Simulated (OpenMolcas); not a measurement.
**Run report: Cr³⁺, multiconfigurational calculation**

Cr³⁺, among 5 point charges of −1.5 e at 2.25 Å, trigonal bipyramid (D3h), axial distortion 1.17, whose field is part of the energies. Computed at this level: state-averaged SS-CASPT2, IPEA shift 0.25, imaginary shift 0.1 hartree, closed shells 3s 3p correlated, active space 3 electrons in the shell 3d, basis ANO-RCC-VDZP, DKH2 scalar Hamiltonian, spin-orbit coupling by RASSI with atomic mean-field integrals (OpenMolcas).

**Input**
```
&GATEWAY
Coord
1

Cr 0.0 0.0 0.0
Basis=ANO-RCC-VDZP
Group=NoSym
NoMove
AngMom=0.0 0.0 0.0
AMFI
XField
5 Angstrom 0
2.250000 0.000000 0.000000 -1.500000
-1.125000 1.948557 0.000000 -1.500000
-1.125000 -1.948557 0.000000 -1.500000
0.000000 0.000000 2.632500 -1.500000
0.000000 0.000000 -2.632500 -1.500000
&SEWARD
&RASSCF
FileOrb=start.orb
Symmetry=1
Spin=4
nActEl=3 0 0
Inactive=9
Ras2=5
CIRoot=10 10 1
SDav=10
CIMx=300
Iter=120 100
PrWF=0.3
OrbListing=Nothing
MaxOrb=0
>>> COPY $Project.JobIph JOB001
&RASSCF
FileOrb=start.orb
Symmetry=1
Spin=2
nActEl=3 0 0
Inactive=9
Ras2=5
CIRoot=40 40 1
SDav=40
CIMx=300
Iter=120 100
PrWF=0.3
OrbListing=Nothing
MaxOrb=0
>>> COPY $Project.JobIph JOB002
&RASSI
NrOfJobIphs=2 10 40
1 2 3 4 5 6 7 8 9 10
1 2 3 4 5 6 7 8 9 10 11 12 13 14 15 16 17 18 19 20 21 22 23 24 25 26 27
28 29 30 31 32 33 34 35 36 37 38 39 40
IphNames
JOB001
JOB002
EJob
SpinOrbit
DIPRint=1.0
SOCoupling=1000.0
Subsets=2
Property=9
'ANGMOM' 1 'ANGMOM' 2 'ANGMOM' 3 'MLTPL  1' 1 'MLTPL  1' 2 'MLTPL  1' 3
'AMFI' 1 'AMFI' 2 'AMFI' 3
SOProperty=3
'ANGMOM' 1 'ANGMOM' 2 'ANGMOM' 3
>>> COPY JOB001 $Project.JobIph
&CASPT2
Multistate=10 1 2 3 4 5 6 7 8 9 10
NoMult
Frozen=5
IPEA=0.25
Imaginary=0.1
MaxIter=60
WThr=0.0 0.3 0.05
PrWF=0.5
NoMix
>>> COPY JOB002 $Project.JobIph
&CASPT2
Multistate=40 1 2 3 4 5 6 7 8 9 10 11 12 13 14 15 16 17 18 19 20 21 22
23 24 25 26 27 28 29 30 31 32 33 34 35 36 37 38 39 40
NoMult
Frozen=5
IPEA=0.25
Imaginary=0.1
MaxIter=60
WThr=0.0 0.3 0.05
PrWF=0.5
NoMix
```

The file start.orb holds starting orbitals from an earlier step. A driver script formed the levels outside the program, from RASSI's spin-orbit matrix and the CASPT2 energies (for multi-state variants, the effective Hamiltonian), averaged over the components of each term or state. The log and the time are those of the CASPT2 step.

Hardware: 1 thread of Arm Neoverse V1, 24 GiB of memory available, shared host.

Launched with:
```bash
OMP_NUM_THREADS=1 MOLCAS_MEM=1689 MOLCAS_PROJECT=a pymolcas a.inp > a.log  # once for each step of the input, in one work folder
```

**Log (extracts)**
```
--- CASPT2 ---
Orbital specifications:
      -----------------------

      Symmetry species                           1
                                                 a
      Frozen orbitals                            5
      Inactive orbitals                          4
      Active orbitals                            5
      Secondary orbitals                        20
      Deleted orbitals                           0
      Number of basis functions                 34
Type of calculation                        SS-CASPT2
      Fock operator                              state-specific
      IPEA shift                                 0.25
      Real shift                                 0.00
      Imaginary shift                            0.10
      The input orbitals will be transformed to quasi-canonical
Reference energy:       -1052.7487467987
      E2 (Non-variational):      -0.2544099966
      Shift correction:          -0.0000776352
      E2 (Variational):          -0.2544876319
      Total energy:           -1053.0032344306
      Residual norm:              0.0000006972
      Reference weight:           0.95974
      Contributions to the CASPT2 correlation energy
      Active & Virtual Only:         -0.0156166199
      One Inactive Excited:          -0.1111099977
      Two Inactive Excited:          -0.1276833790
Reference energy:       -1052.7487467978
      E2 (Non-variational):      -0.2536224523
      Shift correction:          -0.0000761960
      E2 (Variational):          -0.2536986483
      Total energy:           -1053.0024454461
      Residual norm:              0.0000006203
      Reference weight:           0.96007
      Contributions to the CASPT2 correlation energy
      Active & Virtual Only:         -0.0153774586
      One Inactive Excited:          -0.1105859716
      Two Inactive Excited:          -0.1276590220
::    CASPT2 Root  1     Total energy:  -1053.00323443
::    CASPT2 Root  2     Total energy:  -1053.00244545
::    CASPT2 Root  3     Total energy:  -1053.00143170
::    CASPT2 Root  4     Total energy:  -1053.00143333
::    CASPT2 Root  5     Total energy:  -1053.00092781
::    CASPT2 Root  6     Total energy:  -1053.00092783
::    CASPT2 Root  7     Total energy:  -1052.99710396
::    CASPT2 Root  8     Total energy:  -1052.93637703
::    CASPT2 Root  9     Total energy:  -1052.93309060
::    CASPT2 Root 10     Total energy:  -1052.93309065
--- CASPT2 ---
Orbital specifications:
      -----------------------

      Symmetry species                           1
                                                 a
      Frozen orbitals                            5
      Inactive orbitals                          4
      Active orbitals                            5
      Secondary orbitals                        20
      Deleted orbitals                           0
      Number of basis functions                 34
Type of calculation                        SS-CASPT2
      Fock operator                              state-specific
      IPEA shift                                 0.25
      Real shift                                 0.00
      Imaginary shift                            0.10
      The input orbitals will be transformed to quasi-canonical
Reference energy:       -1052.6661981433
      E2 (Non-variational):      -0.2672123821
      Shift correction:          -0.0001029394
      E2 (Variational):          -0.2673153216
      Total energy:           -1052.9335134649
      Residual norm:              0.0000003838
      Reference weight:           0.95512
      Contributions to the CASPT2 correlation energy
      Active & Virtual Only:         -0.0201554353
      One Inactive Excited:          -0.1162631244
      Two Inactive Excited:          -0.1307938224
Reference energy:       -1052.6655801889
      E2 (Non-variational):      -0.2669301004
      Shift correction:          -0.0001008668
      E2 (Variational):          -0.2670309672
      Total energy:           -1052.9326111562
      Residual norm:              0.0000003333
      Reference weight:           0.95526
      Contributions to the CASPT2 correlation energy
      Active & Virtual Only:         -0.0199920994
      One Inactive Excited:          -0.1162060326
      Two Inactive Excited:          -0.1307319684
::    CASPT2 Root  1     Total energy:  -1052.93351346
::    CASPT2 Root  2     Total energy:  -1052.93261116
::    CASPT2 Root  3     Total energy:  -1052.93261143
::    CASPT2 Root  4     Total energy:  -1052.93199187
::    CASPT2 Root  5     Total energy:  -1052.93205682
::    CASPT2 Root  6     Total energy:  -1052.93145316
::    CASPT2 Root  7     Total energy:  -1052.93151490
::    CASPT2 Root  8     Total energy:  -1052.92971511
::    CASPT2 Root  9     Total energy:  -1052.92970582
::    CASPT2 Root 10     Total energy:  -1052.90711999
::    CASPT2 Root 11     Total energy:  -1052.90726574
::    CASPT2 Root 12     Total energy:  -1052.90726360
::    CASPT2 Root 13     Total energy:  -1052.90391847
::    CASPT2 Root 14     Total energy:  -1052.90406097
::    CASPT2 Root 15     Total energy:  -1052.90041051
::    CASPT2 Root 16     Total energy:  -1052.90040469
::    CASPT2 Root 17     Total energy:  -1052.90558503
::    CASPT2 Root 18     Total energy:  -1052.90561823
::    CASPT2 Root 19     Total energy:  -1052.89823872
::    CASPT2 Root 20     Total energy:  -1052.89824389
::    CASPT2 Root 21     Total energy:  -1052.90583809
::    CASPT2 Root 22     Total energy:  -1052.89680006
::    CASPT2 Root 23     Total energy:  -1052.89696240
::    CASPT2 Root 24     Total energy:  -1052.90228720
::    CASPT2 Root 25     Total energy:  -1052.90227545
::    CASPT2 Root 26     Total energy:  -1052.90527238
::    CASPT2 Root 27     Total energy:  -1052.90527193
::    CASPT2 Root 28     Total energy:  -1052.90357136
::    CASPT2 Root 29     Total energy:  -1052.83953578
::    CASPT2 Root 30     Total energy:  -1052.83947183
```

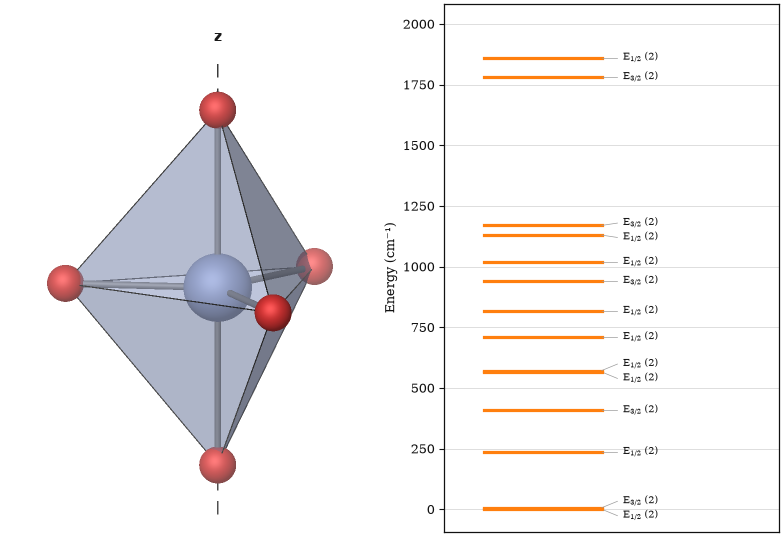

Fig. 1: Cr³⁺ (3d³) among 5 point charges of −1.5 e at 2.25 Å, arranged as: trigonal bipyramid (D3h), axial distortion 1.17, with its levels. Labels give the representation in O, Td, D4 or D3 as the site allows (double group for half-integer spin) where it could be assigned and, in brackets, the degeneracy; spin-free states, where drawn, share the zero of the spin-orbit levels. The ground level is E₁/₂, a Kramers doublet, 100 % from states of spin multiplicity 4. Its principal g values are 0.32, 0.32 and 1.70, easy-axis. The next level lies at 6.3 cm⁻¹ (E₃/₂).

**Results in brief**

```
                                 quantity                value
                                  outcome            converged
      energy of the lowest spin-free term  −1053.00284 hartree
    energy of the lowest spin-orbit level  −1053.00477 hartree
                CASPT2 correlation energy      −0.2541 hartree
largest spread among components of a term           173.2 cm⁻¹
                  lowest reference weight                0.950
                                wall time                4.8 s
```

**Notes**

The components of ⁴E, which symmetry makes degenerate, are split by 173 cm⁻¹ in CASPT2. This is an artefact; the levels of such states rest on averages and are uncertain by about as much. Limits: point charges lack covalency, field too small at true ligand charges.
